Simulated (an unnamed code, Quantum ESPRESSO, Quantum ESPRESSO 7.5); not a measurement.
# Work function of Pb(110), 7 layers

How much energy does it take to lift an electron out of Pb(110), 7 layers, and how far do the settings matter?

Method: plane-wave DFT, PBE, GBRV ultrasoft pseudopotentials (geometry and cross-check by the unnamed code with PAW datasets; geometry under PBE), in Quantum ESPRESSO 7.5.

**Measured values to reproduce.**

“Anisotropic work function of elemental crystals” (2019, arxiv:1902.07811) quotes from earlier work for Pb (polycrystalline sample, no single face): work function, loosely compared (polycrystalline sample, no single face) 4.25 eV.

## Step 1: The structure

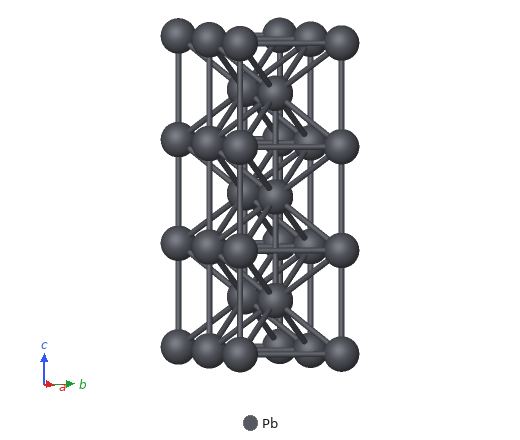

The starting structure, seen from the side, with the c axis up (lead dark grey). 2×1×1 cells are drawn. Some periodic images of atoms are drawn too.

The cell holds 7 atoms: 7 Pb. Cell: a = 4.950 Å, b = 3.500 Å, c = 26.501 Å, α = 90.0°, β = 90.0°, γ = 90.0°. It derives from Pb. Vacuum lies along c.

## Step 2: Relaxation with the unnamed code

The geometry comes first, from a plane-wave PAW code, so that the later runs on this slab share one structure.

input.yaml reads:

```yaml
crystal:
  lattice:
    - [4.95, 0.0, 0.0]
    - [0.0, 3.5001785669, 0.0]
    - [0.0, 0.0, 26.5005357006]
  atoms:
    - { symbol: Pb, position: [0.0, 0.0, 0.3018806899] }
    - { symbol: Pb, position: [0.5, 0.5, 0.3679204599] }
    - { symbol: Pb, position: [0.0, 0.0, 0.43396023] }
    - { symbol: Pb, position: [0.5, 0.5, 0.5] }
    - { symbol: Pb, position: [0.0, 0.0, 0.56603977] }
    - { symbol: Pb, position: [0.5, 0.5, 0.6320795401] }
    - { symbol: Pb, position: [0.0, 0.0, 0.6981193101] }
kpoints:
  mp_grid: { grid: [6, 8, 1] }
hamiltonian:
  xc: pbe
scf:
  occupations: { method: fermi_dirac, width: 0.1 }
  convergence: { dr2_threshold: 1.0e-08 }
efield:
  axis: 3
  dipole_correction: true
  ramp_position: 0.97
  ramp_width: 0.04
relax:
  f_tol: 0.01
  constraints: [{ sites: [2, 3, 4] }]
output:
  write_potential: true
  write_density: true
  volumetric_format: npy
```

On the command line:

```console
$ dft run input.yaml --threads 4 --pin off --max-ram 8192MiB --backend cpu --events-out ev --progress --plain --runs-dir out
```

Numbers of over 12 decimals in the logs are rounded to 6 here.

What it wrote:

```text
Engine: dft, x86_64-unknown-linux-gnu
Pseudopotentials: kind: paw
Pseudopotential: Pb, paw, valence charge 14, recommended cutoff 420 eV (normal), Pb.paw
Functional definition: PBE
  parameter kappa = 0.804
  parameter beta = 0.066725
  exchange = pbe_x(kappa = kappa, mu = beta*pi^2/3)
  correlation = pbe_c(beta = beta)
Crystal: 7 atoms, lattice volume = 459.145 Å³
Basis set: ecut = 420 eV, 8999 PW (Γ), exchange–correlation on 72×48×360 points (8 copies of the dense FFT grid, shifted against one another)
Bands: 59, of which v1, the nominal top of the filled ones, is band 49 counted from 1 (48 counted from 0)
Symmetry: 4 space group operations
k-points: 20 of 48
Non-local potential: Pb, projectors of the file, l = 0: 2, l = 1: 2, l = 2: 2, l = 3: 2
PAW form: soft (Blöchl's): semilocal exchange-correlation on the pseudo side does not see the compensation charge
PAW one-centre angular grid: Pb, 590 points (default); XC on 64 Gauss nodes
Initial density: superposition of atomic densities (neutral atoms: chi_scale 0, normalization atom), corrected by the library's trained network
Initial wavefunctions: pseudopotential atomic-orbital guess
Functional: x = pbe(κ = 0.804, μ = 0.219515), c = pbe(β = 0.066725)
SCF iter   1: F=—  HF=-83344.116828 eV  |F-HF|=—  |Δ(HF+E_count)|=         —  Δρ=6.06e-4  dr2=7.75e-3  ethr=1.77e-3  p=0.001 e·Å  D=2.92e-4 V/Å  ΔV_dip=-0.01 eV  dr2_dipole=7.79e-5  V_vac-E_F(+/−)=3.54/3.55 eV  ⟨swp⟩=8.2  Hψ=4809  notcnv=0
efield: sawtooth ramp at fractional position 0.9700 (set: `efield.ramp_position`, or a place that a band, a saddle search or an elastic batch's reference lends), width 0.0400; the density the first Hamiltonian is built on has a dipole p = 0.001 e·Å; the dipole correction subtracts the counter field D = 2.92e-4 V/Å, which shifts the + side's vacuum level by -0.01 eV against the − side's; the planar-averaged density in the ramp window peaks in size at 2.3e-5 e/Å³
preconditioner: auto → LDOS  [metal: Δε(μ)=0.113 eV  Ē_g=15.677 eV  σ=0.100 eV  W_gap=0.27  n_scr=64 (ndim 8)  ℏωp=17.2 eV  f_vac=0.483  D(μ)=4.16/eV (n_scr^D=12)  β→1.0]
SCF iter   2: F=—  HF=-83344.121015 eV  |F-HF|=—  |Δ(HF+E_count)|=   4.19e-3  Δρ=3.00e-4  dr2=8.71e-4  ethr=7.91e-6  p=0.000 e·Å  D=2.87e-5 V/Å  ΔV_dip=-0.00 eV  dr2_dipole=2.82e-7  V_vac-E_F(+/−)=3.64/3.64 eV  ⟨swp⟩=2.6  Hψ=2529  notcnv=0  defer=5
SCF iter   3: F=—  HF=-83344.121029 eV  |F-HF|=—  |Δ(HF+E_count)|=   1.40e-5  Δρ=2.07e-4  dr2=2.93e-4  ethr=8.88e-7  p=0.000 e·Å  D=1.14e-5 V/Å  ΔV_dip=-0.00 eV  dr2_dipole=2.35e-7  V_vac-E_F(+/−)=3.66/3.66 eV  ⟨swp⟩=2.0  Hψ=2204  notcnv=0  defer=5
SCF iter   4: F=—  HF=-83344.120947 eV  |F-HF|=—  |Δ(HF+E_count)|=   8.13e-5  Δρ=3.72e-5  dr2=1.10e-5  ethr=2.99e-7  p=0.000 e·Å  D=3.21e-6 V/Å  ΔV_dip=-0.00 eV  dr2_dipole=4.32e-11  V_vac-E_F(+/−)=3.67/3.67 eV  ⟨swp⟩=2.0  Hψ=2161  notcnv=0  defer=5
SCF iter   5: F=—  HF=-83344.120941 eV  |F-HF|=—  |Δ(HF+E_count)|=   6.01e-6  Δρ=1.57e-5  dr2=2.81e-6  ethr=1.12e-8  p=0.000 e·Å  D=1.49e-6 V/Å  ΔV_dip=-0.00 eV  dr2_dipole=1.27e-11  V_vac-E_F(+/−)=3.68/3.68 eV  ⟨swp⟩=2.0  Hψ=2118  notcnv=0  defer=5
SCF iter   6: F=—  HF=-83344.120993 eV  |F-HF|=—  |Δ(HF+E_count)|=   5.21e-5  Δρ=3.75e-6  dr2=1.14e-7  ethr=2.86e-9  p=0.000 e·Å  D=4.17e-7 V/Å  ΔV_dip=-0.00 eV  dr2_dipole=7.36e-10  V_vac-E_F(+/−)=3.68/3.68 eV  ⟨swp⟩=2.0  Hψ=2082  notcnv=0  defer=5
SCF iter   7: F=-83344.120993 eV  HF=-83344.120993 eV  |F-HF|=9.90e-10  |Δ(HF+E_count)|=   1.41e-7  Δρ=7.74e-7  dr2=6.04e-9  ethr=1.02e-11  p=0.000 e·Å  D=9.03e-7 V/Å  ΔV_dip=-0.00 eV  dr2_dipole=5.52e-12  V_vac-E_F(+/−)=3.68/3.68 eV  ⟨swp⟩=7.6  Hψ=8995  notcnv=0
SCF 1 converged in 7 iterations: F = -83344.120993 eV  dr2 = 6.04e-9
  greatest PAW one-centre occupation: 0.979 electrons in one spin orbital (limit 2), on the Pb atom at site 6 (counted from 0), in its partial waves of l = 2
relax step   1: F+E_penalty+E_count = -83344.12099346 eV  Δ(F+E_penalty+E_count) = +0.000e0 eV  max|allowed force component| = 3.537e-1 eV/Å  Δτ_max = 0.0000 Å  (7 SCF iters, accepted)
Initial density: handed on by an earlier stage of this run
Initial wavefunctions: those handed on with the density
iter 1 solved again at ethr=1.96e-5 eV; its pass at ethr=3.10e-3 eV (dr2=1.92e-2 eV) is discarded
SCF iter   1: F=—  HF=-83344.184546 eV  |F-HF|=—  |Δ(HF+E_count)|=         —  Δρ=7.76e-4  dr2=1.79e-2  ethr=1.96e-5  p=0.000 e·Å  D=4.43e-7 V/Å  ΔV_dip=-0.00 eV  dr2_dipole=2.17e-10  V_vac-E_F(+/−)=3.71/3.71 eV  ⟨swp⟩=2.0  Hψ=4203  notcnv=0  defer=3
efield: sawtooth ramp at fractional position 0.9700 (set: `efield.ramp_position`, or a place that a band, a saddle search or an elastic batch's reference lends), width 0.0400; the density the first Hamiltonian is built on has a dipole p = 0.000 e·Å; the dipole correction subtracts the counter field D = 4.43e-7 V/Å, which shifts the + side's vacuum level by -0.00 eV against the − side's; the planar-averaged density in the ramp window peaks in size at 8.1e-7 e/Å³
preconditioner: auto → LDOS  [metal: Δε(μ)=0.059 eV  Ē_g=15.696 eV  σ=0.100 eV  W_gap=0.14  n_scr=64 (ndim 8)  ℏωp=17.2 eV  f_vac=0.485  D(μ)=4.08/eV (n_scr^D=10)  β→1.0]
SCF iter   2: F=—  HF=-83344.183059 eV  |F-HF|=—  |Δ(HF+E_count)|=   1.49e-3  Δρ=1.86e-4  dr2=5.42e-4  ethr=1.83e-5  p=-0.000 e·Å  D=-9.13e-7 V/Å  ΔV_dip=0.00 eV  dr2_dipole=1.30e-8  V_vac-E_F(+/−)=3.72/3.72 eV  ⟨swp⟩=1.9  Hψ=1229  notcnv=0  defer=3
SCF iter   3: F=—  HF=-83344.183109 eV  |F-HF|=—  |Δ(HF+E_count)|=   4.99e-5  Δρ=8.32e-5  dr2=5.86e-5  ethr=5.53e-7  p=0.000 e·Å  D=1.63e-7 V/Å  ΔV_dip=-0.00 eV  dr2_dipole=2.23e-10  V_vac-E_F(+/−)=3.72/3.72 eV  ⟨swp⟩=2.3  Hψ=1923  notcnv=0  defer=3
SCF iter   4: F=—  HF=-83344.183099 eV  |F-HF|=—  |Δ(HF+E_count)|=   9.55e-6  Δρ=3.54e-5  dr2=8.60e-6  ethr=5.98e-8  p=0.000 e·Å  D=3.97e-7 V/Å  ΔV_dip=-0.00 eV  dr2_dipole=2.85e-12  V_vac-E_F(+/−)=3.72/3.72 eV  ⟨swp⟩=2.1  Hψ=2058  notcnv=0  defer=3
SCF iter   5: F=—  HF=-83344.183146 eV  |F-HF|=—  |Δ(HF+E_count)|=   4.66e-5  Δρ=9.58e-6  dr2=6.36e-7  ethr=8.78e-9  p=0.000 e·Å  D=5.06e-7 V/Å  ΔV_dip=-0.00 eV  dr2_dipole=9.81e-13  V_vac-E_F(+/−)=3.72/3.72 eV  ⟨swp⟩=2.1  Hψ=1915  notcnv=0  defer=3
SCF iter   6: F=—  HF=-83344.183146 eV  |F-HF|=—  |Δ(HF+E_count)|=   6.38e-8  Δρ=2.31e-6  dr2=7.61e-8  ethr=6.49e-10  p=0.000 e·Å  D=5.66e-7 V/Å  ΔV_dip=-0.00 eV  dr2_dipole=5.98e-13  V_vac-E_F(+/−)=3.72/3.72 eV  ⟨swp⟩=2.0  Hψ=2082  notcnv=0  defer=3
[...]
preconditioner: auto → LDOS  [metal: Δε(μ)=0.070 eV  Ē_g=15.726 eV  σ=0.100 eV  W_gap=0.17  n_scr=64 (ndim 8)  ℏωp=17.2 eV  f_vac=0.489  D(μ)=3.87/eV (n_scr^D=10)  β→1.0]
SCF iter   2: F=—  HF=-83344.193811 eV  |F-HF|=—  |Δ(HF+E_count)|=   2.27e-4  Δρ=1.97e-4  dr2=7.97e-4  ethr=2.28e-6  p=-0.000 e·Å  D=-8.85e-7 V/Å  ΔV_dip=0.00 eV  dr2_dipole=6.40e-9  V_vac-E_F(+/−)=3.73/3.73 eV  ⟨swp⟩=2.2  Hψ=2185  notcnv=0  defer=12
SCF iter   3: F=—  HF=-83344.193759 eV  |F-HF|=—  |Δ(HF+E_count)|=   5.21e-5  Δρ=7.99e-5  dr2=7.91e-5  ethr=8.13e-7  p=-0.000 e·Å  D=-4.56e-7 V/Å  ΔV_dip=0.00 eV  dr2_dipole=1.72e-9  V_vac-E_F(+/−)=3.73/3.73 eV  ⟨swp⟩=2.0  Hψ=1944  notcnv=0  defer=12
SCF iter   4: F=—  HF=-83344.193743 eV  |F-HF|=—  |Δ(HF+E_count)|=   1.62e-5  Δρ=5.46e-5  dr2=1.98e-5  ethr=8.07e-8  p=0.000 e·Å  D=3.47e-9 V/Å  ΔV_dip=-0.00 eV  dr2_dipole=3.39e-11  V_vac-E_F(+/−)=3.72/3.72 eV  ⟨swp⟩=2.0  Hψ=2143  notcnv=0  defer=12
SCF iter   5: F=—  HF=-83344.193745 eV  |F-HF|=—  |Δ(HF+E_count)|=   2.86e-6  Δρ=1.47e-5  dr2=1.33e-6  ethr=2.02e-8  p=0.000 e·Å  D=2.09e-7 V/Å  ΔV_dip=-0.00 eV  dr2_dipole=7.61e-13  V_vac-E_F(+/−)=3.72/3.72 eV  ⟨swp⟩=2.0  Hψ=2003  notcnv=0  defer=12
SCF iter   6: F=—  HF=-83344.193792 eV  |F-HF|=—  |Δ(HF+E_count)|=   4.65e-5  Δρ=3.92e-6  dr2=1.04e-7  ethr=1.36e-9  p=0.000 e·Å  D=2.84e-7 V/Å  ΔV_dip=-0.00 eV  dr2_dipole=3.27e-13  V_vac-E_F(+/−)=3.72/3.72 eV  ⟨swp⟩=2.0  Hψ=2084  notcnv=0  defer=12
SCF iter   7: F=-83344.193792 eV  HF=-83344.193792 eV  |F-HF|=3.29e-9  |Δ(HF+E_count)|=   4.25e-9  Δρ=6.98e-7  dr2=4.16e-9  ethr=1.02e-11  p=0.000 e·Å  D=2.93e-7 V/Å  ΔV_dip=-0.00 eV  dr2_dipole=1.89e-13  V_vac-E_F(+/−)=3.72/3.72 eV  ⟨swp⟩=8.2  Hψ=9375  notcnv=0
SCF 3 converged in 7 iterations: F = -83344.193792 eV  dr2 = 4.16e-9
  greatest PAW one-centre occupation: 0.978 electrons in one spin orbital (limit 2), on the Pb atom at site 0 (counted from 0), in its partial waves of l = 2
relax step   3: F+E_penalty+E_count = -83344.19379187 eV  Δ(F+E_penalty+E_count) = -1.065e-2 eV  max|allowed force component| = 1.193e-2 eV/Å  Δτ_max = 0.0602 Å  (7 SCF iters, accepted)
SCF iter   1: F=—  HF=-83344.193881 eV  |F-HF|=—  |Δ(HF+E_count)|=         —  Δρ=8.65e-5  dr2=1.33e-4  ethr=6.10e-7  p=0.000 e·Å  D=3.58e-7 V/Å  ΔV_dip=-0.00 eV  dr2_dipole=5.35e-12  V_vac-E_F(+/−)=3.72/3.72 eV  ⟨swp⟩=3.5  Hψ=2924  notcnv=0  defer=13
efield: sawtooth ramp at fractional position 0.9700 (set: `efield.ramp_position`, or a place that a band, a saddle search or an elastic batch's reference lends), width 0.0400; the density the first Hamiltonian is built on has a dipole p = 0.000 e·Å; the dipole correction subtracts the counter field D = 3.58e-7 V/Å, which shifts the + side's vacuum level by -0.00 eV against the − side's; the planar-averaged density in the ramp window peaks in size at 8.9e-7 e/Å³
preconditioner: auto → LDOS  [metal: Δε(μ)=0.083 eV  Ē_g=15.719 eV  σ=0.100 eV  W_gap=0.20  n_scr=64 (ndim 8)  ℏωp=17.2 eV  f_vac=0.489  D(μ)=3.88/eV (n_scr^D=10)  β→1.0]
SCF iter   2: F=—  HF=-83344.193870 eV  |F-HF|=—  |Δ(HF+E_count)|=   1.13e-5  Δρ=2.33e-5  dr2=2.75e-6  ethr=1.36e-7  p=0.000 e·Å  D=5.92e-7 V/Å  ΔV_dip=-0.00 eV  dr2_dipole=5.79e-11  V_vac-E_F(+/−)=3.72/3.72 eV  ⟨swp⟩=1.4  Hψ=1373  notcnv=0  defer=13
SCF iter   3: F=—  HF=-83344.193906 eV  |F-HF|=—  |Δ(HF+E_count)|=   3.62e-5  Δρ=1.64e-5  dr2=2.22e-6  ethr=2.81e-9  p=0.000 e·Å  D=4.36e-7 V/Å  ΔV_dip=-0.00 eV  dr2_dipole=1.24e-11  V_vac-E_F(+/−)=3.72/3.72 eV  ⟨swp⟩=2.8  Hψ=2230  notcnv=0  defer=13
SCF iter   4: F=—  HF=-83344.193906 eV  |F-HF|=—  |Δ(HF+E_count)|=   4.57e-7  Δρ=2.81e-6  dr2=4.17e-8  ethr=2.26e-9  p=0.000 e·Å  D=4.00e-7 V/Å  ΔV_dip=-0.00 eV  dr2_dipole=3.05e-12  V_vac-E_F(+/−)=3.72/3.72 eV  ⟨swp⟩=2.0  Hψ=2136  notcnv=0  defer=13
SCF iter   5: F=-83344.193906 eV  HF=-83344.193906 eV  |F-HF|=8.88e-10  |Δ(HF+E_count)|=   5.30e-8  Δρ=7.31e-7  dr2=3.87e-9  ethr=1.02e-11  p=0.000 e·Å  D=3.52e-7 V/Å  ΔV_dip=-0.00 eV  dr2_dipole=6.13e-14  V_vac-E_F(+/−)=3.72/3.72 eV  ⟨swp⟩=9.8  Hψ=8303  notcnv=0
SCF 4 converged in 5 iterations: F = -83344.193906 eV  dr2 = 3.87e-9
relax step   4: F+E_penalty+E_count = -83344.19390595 eV  Δ(F+E_penalty+E_count) = -1.141e-4 eV  max|allowed force component| = 1.266e-3 eV/Å  Δτ_max = 0.0092 Å  (5 SCF iters, accepted)
NSCF: frozen V_eff on 20 k-points
the band table was solved once a step of the walk had ended and its energy, with any forces and stress, was formed, with the checks that follow a solve (5342 applications of the Hamiltonian). They found nothing against the state; the energy, forces and stress were not computed again (output.eigenvalues in the input reference)
WARN: The output density's exchange-correlation potential varies sharply where the density is thin. Do not read a vacuum level from v_tot or v_xc, or from such a field of the output density. On a cell that repeats whose density bears no net charge and no dipole along the vacuum's axis use v_es (v_loc + v_h of the components); under efield.dipole_correction with no amplitude use v_es + v_field, which holds any externa [...]
SCF converged after 5 iterations
Free energy (F): -83344.193906 eV
Harris-Foulkes:  -83344.193906 eV  (|F-HF|=8.88e-10)
Internal energy: -83344.063855 eV  (E = F + TS)
E sigma→0 (E₀):  -83344.128881 eV
Entropy (-TS):   -0.130051 eV (-18.579 meV/atom)
Fermi energy:    3.069648 eV
Dipole field:    D = 0.000000 V/Å  (p = 0.000000 e·Å, saw-weighted, corrected)
Work function:   Φ+ = 3.7208 eV   Φ− = 3.7208 eV
Levels:          The Fermi level and band energies are counted from a zero that moves with the ramp; work functions are not
--- Per-component energies (eV) ---
  E_band       = -1026.395665
  E_kinetic    = 2020.558202
  E_local      = -71888.753524  (includes V_loc(G=0)·N_el)
  E_nonlocal   = 2446.760029
  E_hartree    = 34831.897234
  E_xc         = -1543.498375
  E_vxc        = -924.778293  (∫ρ·V_xc dr)
  E_paw        = -72839.364232  (= ΣΔE_a)
  E_vpaw       = -2343.975106  (= ΣTr[D̂ρ^β])
  E_aug_tail   = 0.000345  (compensation charges beyond the density's cutoff)
  E_efield     = 0.000000  (sawtooth field / dipole correction)
  E_vefield    = -0.000003  (∫n·V_field dr)
  E_ewald      = 23628.336466
  E_smearing   = -0.130051  (= −TS)
  E_closure    = 0.000000  (closes the sum)
  Σ components = -83344.193906   (vs F -83344.193906, Δ=0.00e0)
--- Forces (eV/Å), atoms counted from 1 ---
  atom   1  Pb     0.00000000     0.00000000     0.00126603
  atom   2  Pb     0.00000000     0.00000000     0.00069190
  atom   3  Pb     0.00000000     0.00000000    -0.21899369
  atom   4  Pb     0.00000000     0.00000000     0.00000001
  atom   5  Pb     0.00000000     0.00000000     0.21899381
  atom   6  Pb     0.00000000     0.00000000    -0.00069190
  atom   7  Pb     0.00000000     0.00000000    -0.00126610
  max |Σ_I F_I| component: 5.03e-8 eV/Å
--- Band table (eV; the first three rows and the last of 20) ---
  k-point 0: bands = [... 45 lower, 1.7523, 1.8067, 2.9672, 3.0076, 3.6328, 4.2990, 5.0298, 5.4098, ... 6 higher]
  k-point 1: bands = [... 45 lower, 1.8466, 2.0251, 2.9898, 3.1433, 3.8089, 3.9443, 4.4791, 4.5632, ... 6 higher]
  k-point 2: bands = [... 45 lower, 1.6954, 1.9831, 2.4326, 2.6579, 3.3472, 3.4577, 3.9708, 4.2940, ... 6 higher]
  k-point 19: bands = [... 45 lower, -0.1809, 0.6828, 0.7036, 1.7315, 2.2422, 2.5095, 3.5030, 3.6986, ... 6 higher]
--- Relaxed structure (4 steps of the walk, 4 accepted, 0 SCFs on fresh bases) ---
  F+E_penalty+E_count = -83344.19390595 eV   max|allowed force component| = 1.266e-3 eV/Å
  atoms:
    - { symbol: Pb, position: [0.0, 0.0, 0.305859] }
    - { symbol: Pb, position: [0.5, 0.5, 0.362805] }
    - { symbol: Pb, position: [0.0, 0.0, 0.433960] }
    - { symbol: Pb, position: [0.5, 0.5, 0.500000] }
    - { symbol: Pb, position: [0.0, 0.0, 0.566040] }
    - { symbol: Pb, position: [0.5, 0.5, 0.637195] }
    - { symbol: Pb, position: [0.0, 0.0, 0.694141] }
```

The job ended after 66 s (4 threads of Intel Xeon Platinum 8259CL at 2.50GHz (Skylake/Cascade Lake), shared host; peak memory 1.1 GiB).

The steps of the relaxation:

```tsv
step	energy less that of the first step (eV)	largest force component (eV/Å)
1	0.0000	0.3537
2	-0.0622	0.1143
3	-0.0728	0.0119
4	-0.0729	0.0013
```

Forces are held to the 4 operations that the run works with; a distortion that breaks them can't arise in this run.

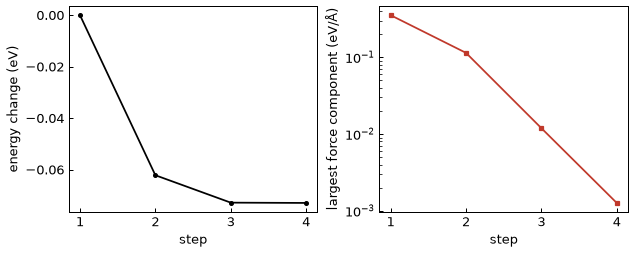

Energy and largest force along the relaxation.

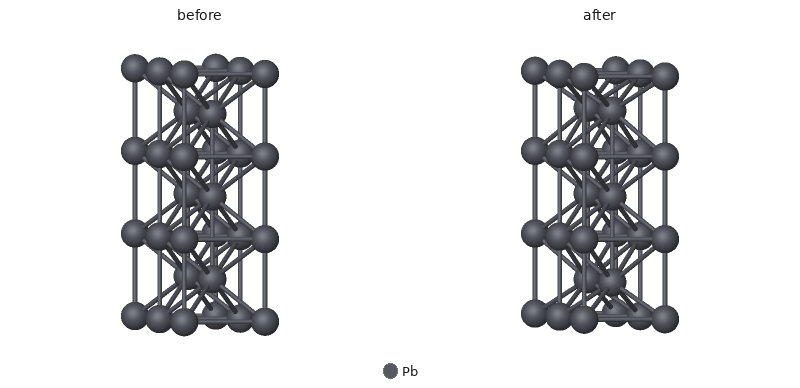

The structure before and after the relaxation, drawn at the same scale.

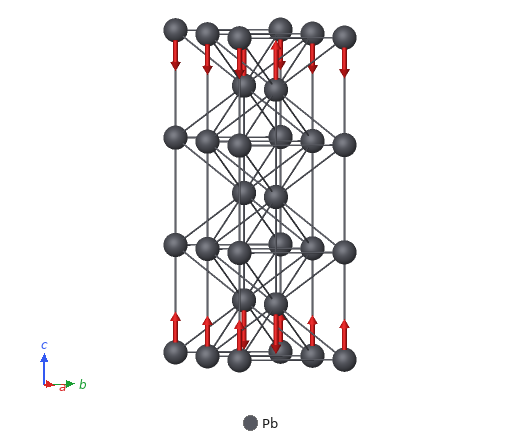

Displacements in the relaxation, exaggerated; the longest in the cell stands for 0.14 Å. 2×1×1 cells are drawn. Some periodic images of atoms are drawn too.

The atoms that moved most (Å):

```tsv
atom	dx	dy	dz	length
Pb6	0.000	0.000	0.136	0.136
Pb2	0.000	0.000	-0.136	0.136
Pb1	0.000	0.000	0.105	0.105
Pb7	0.000	0.000	-0.105	0.105
```

The relaxation lowers the energy by 10 meV an atom. Held were the atoms numbered 3, 4 and 5; the forces quoted are those on the free ones.

This step gave:

| Quantity | Value |
| --- | --- |
| free energy | -83344.1939 eV |
| energy at zero smearing | -83344.1289 eV |
| smearing term TS | 0.1301 eV |
| Fermi energy | 3.070 eV |
| symmetry operations | 4 |
| work function of the upper face | 3.721 eV |
| work function of the lower face | 3.721 eV |
| dipole along the normal | 3.35e-7 e·Å |

(Continued in part 2 of 6.)

[Logs are printed without paths, hosts, clocks, repeated set-up lines and the standing remarks that a program may print on its own settings, such as how far it seeks lower states.]

[Hosts, paths, dates, database ids (printed as entryN), source tags and the programs' standing remarks are cut or masked in the printed files.]

[Maps of the electrostatic potential energy from the unnamed code leave out the sawtooth potential of an applied field or a dipole correction, so their vacuum need not be flat; planar profiles and work functions include it.]
